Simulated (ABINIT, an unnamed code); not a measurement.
# A GW chain in ABINIT: MgS (F-43m), part 2 of 2

Aim: the G0W0 gap of MgS (F-43m) on LDA, step by step.

ABINIT 10.8.3.22 (patched build); LDA and many-body steps on it, plane waves. Known limits of the many-body steps: not at the basis limit; coarse k mesh.

So far. Step 2 (Ground state): The gap is direct, at Γ. Step 3 (Bands along the symmetry lines): The gap is 3.165 eV, as in the run before at this level.

## Step 4: Empty states on the mesh, 4×4×4 mesh, 34 bands

Level of this step: DFT, LDA, plane waves, norm-conserving pseudopotentials (ABINIT).

The sums over transitions need many empty states on a uniform mesh; this step solves for them.

File run.abi:

```
acell 3*1.0 Angstrom
rprim 
  -0.000000000000 2.833120046800 2.833120046800
  2.833120046800 -0.000000000000 2.833120046800
  2.833120046800 2.833120046800 -0.000000000000
ntypat 2
znucl 12 16
natom 2
typat 1 2
xred 
  0.000000000000 0.000000000000 0.000000000000
  0.750000000000 0.750000000000 0.750000000000
pp_dirpath "pseudos"
pseudos "Mg.upf, S.upf"
ecut 38
ngkpt 4 4 4
nshiftk 1
shiftk 0 0 0
kptopt 1
chksymbreak 0
iscf -2
irdden 1
istwfk *1
nband 34
nbdbuf 4
tolwfr 1e-09
nstep 60
prtvol 0
indata_prefix "in"
outdata_prefix "out"
tmpdata_prefix "tmp"
```

On the command line:

```console
> abinit run.abi > log
```

Numbers of over 12 decimals in the logs are rounded to 6 here.

Output:

```text
.Version 10.8.3.22 of ABINIT. v10.8.2 released Aug 2026.

 Symmetries : space group F-4 3 m (#216); Bravais cF (face-center cubic)
[... echo of the input left out ...]
== DATASET  1 ==================================================================
-   mpi_nproc: 1, omp_nthreads: -1 (-1 if OMP is not activated)

--- !DatasetInfo
iteration_state: {dtset: 1, }
dimensions: {natom: 2, nkpt: 8, mband: 34, nsppol: 1, nspinor: 1, nspden: 1, mpw: 3479, }
cutoff_energies: {ecut:  38.0, pawecutdg:  -1.0, }
electrons: {nelect:   1.60000000E+01, charge:   0.00000000E+00, occopt:   1.00000000E+00, tsmear:   1.00000000E-02, }

 Real(R)+Recip(G) space primitive vectors, cartesian coordinates (Bohr,Bohr^-1):
 R(1)=  0.0000000  5.3538210  5.3538210  G(1)= -0.0933912  0.0933912  0.0933912
 R(2)=  5.3538210  0.0000000  5.3538210  G(2)=  0.0933912 -0.0933912  0.0933912
 R(3)=  5.3538210  5.3538210  0.0000000  G(3)=  0.0933912  0.0933912 -0.0933912
 Unit cell volume ucvol=  3.0691741E+02 bohr^3
 Angles (23,13,12)=  6.00000000E+01  6.00000000E+01  6.00000000E+01 degrees

 getcut: wavevector=  0.0000  0.0000  0.0000  ngfft=  45  45  45
         ecut(hartree)=     38.000   => boxcut(ratio)=   2.09419

--- Pseudopotential description ------------------------------------------------
- Mg Generated using ONCVPSP code by D. R. Hamann
- 12.00000  10.00000  180309                  znucl, zion, pspdat
12 -1012 1 -1 1510                            pspcod,pspxc,lmax,lloc,mmax
     nproj     2     2     0
  pspatm : epsatm=    9.23542517
         --- l  ekb(1:nproj) -->
             0    2.239033   -0.828749
             1   -6.545315   -2.523783
 pspatm: atomic psp has been read  and splines computed

- S Generated using ONCVPSP code by D. R. Hamann
- 16.00000   6.00000  180309                  znucl, zion, pspdat
12 -1012 2 -1 1132                            pspcod,pspxc,lmax,lloc,mmax
     nproj     2     2     2
  pspatm : epsatm=    8.64647033
         --- l  ekb(1:nproj) -->
             0    6.829465    0.577472
[...]
pspatm: atomic psp has been read  and splines computed

--------------------------------------------------------------------------------

================================================================================
 prteigrs : about to open file out_EIG
 Non-SCF case, kpt    1 (  0.00000  0.00000  0.00000), residuals and eigenvalues=
  6.40E-10  1.10E-10  1.47E-10  3.87E-10  3.32E-10  5.17E-11  1.70E-10  8.71E-10
  2.51E-10  2.41E-10  3.86E-10  7.88E-10  2.38E-10  6.04E-10  4.08E-10  1.39E-10
  2.52E-10  3.94E-10  8.01E-10  1.82E-10  2.23E-10  6.78E-10  3.85E-10  8.16E-10
[...]
3.92E-05  2.76E-04
 -2.6399E+00 -1.4428E+00 -1.4428E+00 -1.4428E+00 -3.6548E-01  4.7946E-02
  4.7946E-02  4.7946E-02  1.6427E-01  3.3226E-01  3.3226E-01  3.3226E-01
  4.4110E-01  4.4110E-01  5.3836E-01  5.5032E-01  5.5032E-01  5.5032E-01
  6.7554E-01  9.2691E-01  9.2691E-01  9.2691E-01  9.7936E-01  9.7936E-01
  9.7936E-01  9.8531E-01  9.8531E-01  1.1821E+00  1.1821E+00  1.1821E+00
  1.3589E+00  1.3590E+00  1.3590E+00  1.4089E+00
 prteigrs : prtvol=0 or 1, do not print more k-points.

--- !ResultsGS
iteration_state: {dtset: 1, }
comment   : Summary of ground state results
lattice_vectors:
- [ -0.0000000,   5.3538210,   5.3538210, ]
- [  5.3538210,  -0.0000000,   5.3538210, ]
- [  5.3538210,   5.3538210,  -0.0000000, ]
lattice_lengths: [   7.57145,    7.57145,    7.57145, ]
lattice_angles: [ 60.000,  60.000,  60.000, ] # degrees, (23, 13, 12)
lattice_volume:   3.0691741E+02
convergence: {deltae:  0.000E+00, res2:  0.000E+00, residm:  9.986E-10, diffor:  0.000E+00, }
etotal    :  -7.04424716E+01
entropy   :   0.00000000E+00
fermie    :   4.79460379E-02
cartesian_stress_tensor: null
pressure_GPa: null
xred      :
- [  0.0000E+00,   0.0000E+00,   0.0000E+00, Mg]
- [  7.5000E-01,   7.5000E-01,   7.5000E-01,  S]
cartesian_forces: null
force_length_stats: {min: null, max: null, mean: null, }

 Integrated electronic density in atomic spheres:
 ------------------------------------------------
 Atom  Sphere_radius  Integrated_density
[...]
================================================================================

 ----iterations are completed or convergence reached----

 Mean square residual over all n,k,spin=   40.848E-11; max=  99.857E-11
 reduced coordinates (array xred) for    2 atoms
       0.000000000000      0.000000000000      0.000000000000
       0.750000000000      0.750000000000      0.750000000000

 cartesian coordinates (angstrom) at end:
    1      0.000000     0.000000     0.000000
    2      4.249680     4.249680     4.249680
 length scales=  1.889726125908  1.889726125908  1.889726125908 bohr
              =  1.000000000000  1.000000000000  1.000000000000 angstroms
 prteigrs : about to open file out_EIG
 Eigenvalues (hartree) for nkpt=   8  k points:
 kpt#   1, nband= 34, wtk=  0.01563, kpt=  0.0000  0.0000  0.0000 (reduced coord)
[...]
0.55032    0.55032    0.67554    0.92691    0.92691    0.92691    0.97936    0.97936
   0.97936    0.98531    0.98531    1.18207    1.18207    1.18207    1.35895    1.35899
   1.35901    1.40893
 prteigrs : prtvol=0 or 1, do not print more k-points.

== END DATASET(S) ==============================================================
================================================================================

 -outvars: echo values of variables after computation  --------
            nband          34
             nkpt           8
          spgroup         216
 [... the other variables as echoed above ...]

 Calculation completed.
```

Numbers from this step:

```yaml
gap: 3.165 eV
k_of_the_valence_top: 0, 0, 0
k_of_the_conduction_bottom: 0, 0, 0
least_direct_gap: 3.165 eV
k_points_computed: 8
lowest_point_of_the_top_converged_band_above_the_valence_top: 29.16 eV
```

On this mesh the gap is 3.165 eV.

## Step 5: Screening, 4×4×4 mesh, 30 bands, screening to 98 eV

The RPA dielectric matrix is built and inverted for each q.

This step: RPA screening on LDA, plane waves, norm-conserving pseudopotentials.

Edit run.abi of step 4 so:

```diff
@@ -20,10 +20,11 @@
 chksymbreak 0
-iscf -2
-irdden 1
 istwfk *1
-nband 34
-nbdbuf 4
-tolwfr 1e-09
-nstep 60
-prtvol 0
+occopt 1
+irdwfk 1
+optdriver 3
+nband 30
+ecuteps 3.6
+inclvkb 2
+awtr 1
+symchi 1
 indata_prefix "in"
```

On the command line:

```console
> abinit run.abi > log
```

Output:

```text
.Version 10.8.3.22 of ABINIT. v10.8.2 released Aug 2026.

 Symmetries : space group F-4 3 m (#216); Bravais cF (face-center cubic)
[... echo of the input left out ...]
== DATASET  1 ==================================================================
-   mpi_nproc: 1, omp_nthreads: -1 (-1 if OMP is not activated)

--- !DatasetInfo
iteration_state: {dtset: 1, }
dimensions: {natom: 2, nkpt: 8, mband: 30, nsppol: 1, nspinor: 1, nspden: 1, mpw: 3479, }
cutoff_energies: {ecut:  38.0, pawecutdg:  -1.0, }
electrons: {nelect:   1.60000000E+01, charge:   0.00000000E+00, occopt:   1.00000000E+00, tsmear:   1.00000000E-02, }

 SCREENING: Calculation of the susceptibility and dielectric matrices

 Based on a program developped by R.W. Godby, V. Olevano, G. Onida, and L. Reining.
 Incorporated in ABINIT by V. Olevano, G.-M. Rignanese, and M. Torrent.
.Using double precision arithmetic ; gwpc =  8

[... cell and pseudopotentials left out ...]
--------------------------------------------------------------------------------

 ==== K-mesh for the wavefunctions ====
 Number of points in the irreducible wedge :     8
[... list of points left out ...]
 Together with 24 symmetry operations and time-reversal symmetry
 yields    64 points in the full Brillouin Zone.

 ==== Q-mesh for the screening function ====
 Number of points in the irreducible wedge :     8
[... list of points left out ...]
 Together with 24 symmetry operations and time-reversal symmetry
 yields    64 points in the full Brillouin Zone.

 setmesh: FFT mesh size selected  =    27x   27x   27
          total number of points  =        19683

 vcoul_init : cutoff-mode = AUXILIARY_FUNCTION
 q-points for optical limit:   1
     1)      0.000010    0.000020    0.000030

- screening: taking advantage of time-reversal symmetry
- Maximum band index for partially occupied states nbvw = 8
- Remaining bands to be divided among processors   nbcw = 22
- Number of bands treated by each node ~22

 Number of electrons calculated from density =   16.0000; Expected =   16.0000
 average of density, n =  0.052131
 r_s =    1.6606
 omega_plasma =   22.0244 [eV]

 calculating chi0 at frequencies [eV] :
  1    0.000000E+00    0.000000E+00
  2    0.000000E+00    2.202444E+01

--------------------------------------------------------------------------------
  q-point number  1        q = ( 0.000000, 0.000000, 0.000000) [r.l.u.]
--------------------------------------------------------------------------------
[... chi0 elements left out ...]
 For q-point:  0.000010 0.000020 0.000030
  dielectric constant =   4.3604
  dielectric constant without local fields =   5.1411

  Average fulfillment of the sum rule on Im[epsilon] for q-point    1 :     31.43  [%]
[... wings left out ...]
  q-point number  2        q = ( 0.250000, 0.000000, 0.000000) [r.l.u.]
--------------------------------------------------------------------------------
[... chi0 elements left out ...]
  Average fulfillment of the sum rule on Im[epsilon] for q-point    2 :     45.54  [%]

 [... 6 further q-points ...]
```

Numbers from this step:

- ε∞ with local fields, on this mesh, along the program's q direction: 4.360
- the same without local fields: 5.141
- plasma frequency: 22.02 eV
- plane waves in the screening matrix: 113

Local fields lower ε∞ by 15 %. On a Γ-centred mesh this coarse the value itself is usually too large, while a short band sum pulls it down.

## Step 6: Self-energy, 4×4×4 mesh, 30 bands, screening to 98 eV

The self-energy is evaluated for the states that the input lists, and the levels follow from it, in one-shot runs by the linearised quasiparticle equation.

This step: G0W0 on LDA, plane waves, norm-conserving pseudopotentials.

Edit run.abi of step 5 so:

```diff
@@ -23,8 +23,15 @@
 irdwfk 1
-optdriver 3
+optdriver 4
 nband 30
+gwcalctyp 0
+ecutsigx 38
+symsigma 1
+nkptgw 1
+kptgw 
+  0.0000000000 0.0000000000 0.0000000000
+bdgw 
+  6 12
 ecuteps 3.6
-inclvkb 2
-awtr 1
-symchi 1
+irdscr 1
+ppmodel 1
 indata_prefix "in"
```

On the command line:

```console
> abinit run.abi > log
```

Output:

```text
.Version 10.8.3.22 of ABINIT. v10.8.2 released Aug 2026.

 Symmetries : space group F-4 3 m (#216); Bravais cF (face-center cubic)
[... echo of the input left out ...]
== DATASET  1 ==================================================================
-   mpi_nproc: 1, omp_nthreads: -1 (-1 if OMP is not activated)

--- !DatasetInfo
iteration_state: {dtset: 1, }
dimensions: {natom: 2, nkpt: 8, mband: 30, nsppol: 1, nspinor: 1, nspden: 1, mpw: 3479, }
cutoff_energies: {ecut:  38.0, pawecutdg:  -1.0, }
electrons: {nelect:   1.60000000E+01, charge:   0.00000000E+00, occopt:   1.00000000E+00, tsmear:   1.00000000E-02, }

 SIGMA: Calculation of the GW corrections

 Based on a program developped by R.W. Godby, V. Olevano, G. Onida, and L. Reining.
 Incorporated in ABINIT by V. Olevano, G.-M. Rignanese, and M. Torrent.
.Using double precision arithmetic ; gwpc =  8

[... cell and pseudopotentials left out ...]
--------------------------------------------------------------------------------

 ==== K-mesh for the wavefunctions ====
 Number of points in the irreducible wedge :     8
[... list of points left out ...]
 Together with 24 symmetry operations and time-reversal symmetry
 yields    64 points in the full Brillouin Zone.

 ==== Q-mesh for screening function ====
 Number of points in the irreducible wedge :     8
[... list of points left out ...]
 Together with 24 symmetry operations and time-reversal symmetry
 yields    64 points in the full Brillouin Zone.

 vcoul_init : cutoff-mode = AUXILIARY_FUNCTION
 q-points for optical limit:   1
     1)      0.000010    0.000020    0.000030
 setmesh: FFT mesh size selected  =    45x   45x   45
          total number of points  =        91125

 Number of electrons calculated from density =   16.0000; Expected =   16.0000
 average of density, n =  0.052131
 r_s =    1.6606
 omega_plasma =   22.0244 [eV]

 === KS Band Gaps ===
  >>>> For spin  1
   Minimum direct gap =   3.1654 [eV], located at k-point      :   0.0000  0.0000  0.0000
   Fundamental gap    =   3.1654 [eV], Top of valence bands at :   0.0000  0.0000  0.0000
                                       Bottom of conduction at :   0.0000  0.0000  0.0000
 SIGMA fundamental parameters:
 PLASMON POLE MODEL  1
 number of plane-waves for SigmaX                 3479
 number of plane-waves for SigmaC and W            113
 number of plane-waves for wavefunctions          3479
 number of bands                                    30
 number of independent spin polarizations            1
 number of spinorial components                      1
 number of k-points in IBZ                           8
 number of q-points in IBZ                           8
 number of symmetry operations                      24
 number of k-points in BZ                           64
 number of q-points in BZ                           64
 number of frequencies for dSigma/dE                 9
 frequency step for dSigma/dE [eV]                0.25
 number of omega for Sigma on real axis              0
 max omega for Sigma on real axis  [eV]           0.00
 zcut for avoiding poles [eV]                     0.10

 EPSILON^-1 parameters (SCR file):
 dimension of the eps^-1 matrix on file            113
 dimension of the eps^-1 matrix used               113
 number of plane-waves for wavefunctions          3479
 number of bands                                    30
 number of q-points in IBZ                           8
 number of frequencies                               2
 number of real frequencies                          1
 number of imag frequencies                          1

 matrix elements of self-energy operator (all in [eV])

 Perturbative Calculation

--- !SelfEnergy_ee
iteration_state: {dtset: 1, }
kpoint     : [   0.000,    0.000,    0.000, ]
spin       : 1
KS_gap     :    3.165
QP_gap     :    4.902
Delta_QP_KS:    1.736
data: !SigmaeeData |
     Band     E0 <VxcDFT>   SigX SigC(E0)      Z dSigC/dE  Sig(E)    E-E0       E
        6   1.305 -12.870 -16.221   2.423   0.782  -0.279 -13.596  -0.726   0.579
        7   1.305 -12.870 -16.221   2.423   0.782  -0.279 -13.596  -0.726   0.579
        8   1.305 -12.870 -16.221   2.423   0.782  -0.279 -13.596  -0.726   0.579
        9   4.470  -9.360  -5.069  -3.055   0.819  -0.222  -8.349   1.011   5.481
       10   9.041 -10.175  -4.841  -3.388   0.813  -0.230  -8.593   1.582  10.623
       11   9.041 -10.175  -4.841  -3.388   0.813  -0.230  -8.593   1.582  10.623
       12   9.041 -10.175  -4.841  -3.388   0.813  -0.230  -8.593   1.582  10.623

== END DATASET(S) ==============================================================
================================================================================

 -outvars: echo values of variables after computation  --------
           etotal      0.0000000000E+00
            nband          30
             nkpt           8
          spgroup         216
 [... the other variables as echoed above ...]

 Calculation completed.
```

This step gave:

```
G0W0 gap on the points computed              : 4.902 eV
starting gap on the mesh                     : 3.165 eV
k of the valence top                         : 0, 0, 0
k of the conduction bottom                   : 0, 0, 0
Z at the valence top                         : 0.782
Z at the conduction bottom                   : 0.819
least direct G0W0 gap on the computed points : 4.902 eV
```

The gap on the mesh goes from 3.17 eV to 4.90 eV, a correction of +1.74 eV.

Limits: finite bands, cutoff and mesh; coarse k mesh. v1 is the top filled band, c1 the lowest empty one. The levels before and after the correction (eV, zero at the valence-band top of each column):

|  | conduction bottom | valence top |
| --- | --- | --- |
| Kohn-Sham | 3.17 | 0.00 |
| G0W0 | 4.90 | 0.00 |

```csv
,level,energy (eV)
Kohn-Sham,Γ v3-v1,0.000
Kohn-Sham,Γ c1,3.165
Kohn-Sham,Γ c2-c4,7.736
G0W0,Γ v3-v1,0.000
G0W0,Γ c1,4.902
G0W0,Γ c2-c4,10.044
```

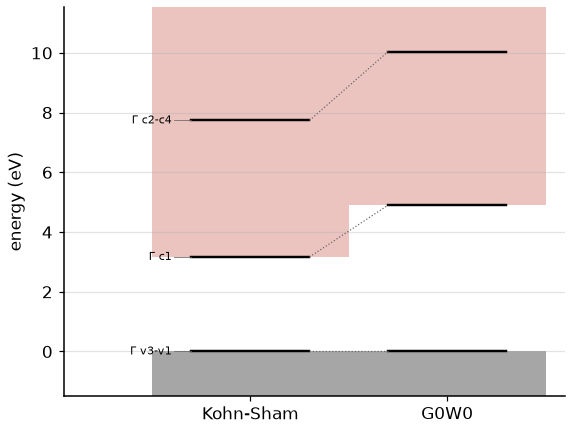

Levels before and after the correction. Shaded: valence and conduction bands.

## Step 8: Summary of results

- LDA gap: 3.17 eV, direct
- G0W0 gap on the mesh: 4.90 eV
- GW settings: 4×4×4 mesh, 30 bands, screening to 98 eV, Godby-Needs plasmon pole
- known limits: not at the basis limit; coarse k mesh

In words: G0W0 moves the gap on the mesh from 3.17 eV to 4.90 eV (+1.74 eV), with Z of 0.78 and 0.82 at the edges. Local fields lower the RPA ε∞ on this mesh from 5.14 to 4.36; a Γ-centred mesh this coarse tends to raise both, most where the direct gap is narrow, while a short band sum lowers them. Only 1 of the mesh's irreducible points was corrected, so a valley elsewhere could overtake. The dearest step here is «bands along the symmetry lines». Bands and cutoff are finite, so the gap is not at the basis limit. The miss can reach some tenths of an eV and take either sign; the mesh is an error of its own. In the G0W0 run levels were corrected at 1 k point alone, so a gap called «on the mesh» is the least over those, and an edge elsewhere would be missed. The 4×4×4 mesh is coarse for this cell, which bears on the long-range parts of exchange and screening.

[Paths, hosts, dates, memory and timing lines, banners, echoed tables and standing remarks are left out of the program output.]

[Logs are printed without paths, hosts, clocks, repeated set-up lines and the standing remarks that a program may print on its own settings, such as how far it seeks lower states.]

[Runs of the session that timed out or met a known fault of the program may be left out.]

[Hosts, paths, dates, database ids (printed as entryN), source tags and the programs' standing remarks are cut or masked in the printed files.]

[G0W0 gaps are taken among the corrected bands and points alone; a level outside them can change the order at an edge.]

[Where the unnamed code stands beside ABINIT at settings called matched, ABINIT's density can come from a denser mesh and the files from another edition; pairs whose starting gaps differed by over 0.03 eV were left out, so agreement reads better than it is.]
